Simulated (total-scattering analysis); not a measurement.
# Simulated diffraction from liquid Rb(I₀.₆₄,Br₀.₃₆)

Liquid Rb(I₀.₆₄,Br₀.₃₆) at 1200 K, in a periodic box of 600 atoms; classical molecular dynamics, Lennard-Jones and Coulomb ion parameters for SPC/E (Joung and Cheatham, J. Phys. Chem. B 112, 9020 (2008)), full charges. The density is 2.29 g/cm³. All curves are averages over 8.4 ps. How it was made: 600 atoms placed at random at 3.05 g/cm³, melted at 1800 K for 8 ps, cooled at 100 K/ps. Whether it lies above its melting point isn't tested.

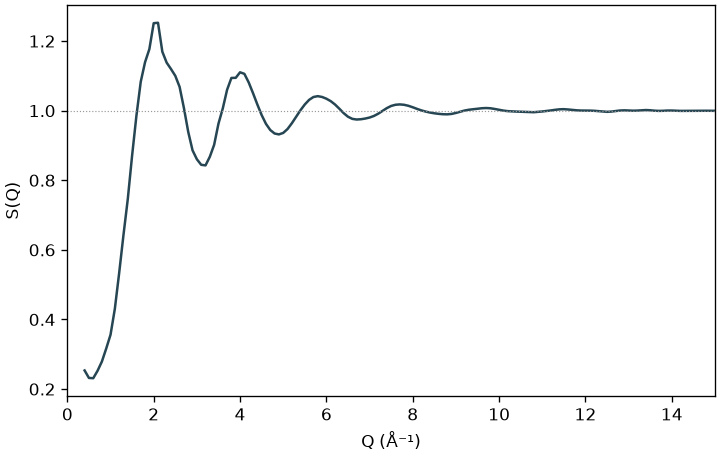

S(Q) has its highest peak at Q = 2.05 Å⁻¹, where it reaches about 1.3. The neutron curve nearly falls on the X-ray one that is drawn, although some pairs have other weights for each. Another peak follows at 4.0 Å⁻¹.

The run (LAMMPS, dynamics of 15174 steps in all, Rb25I16Br9, 600 atoms) took 23 s on 1 thread of Arm Neoverse V2, shared host.
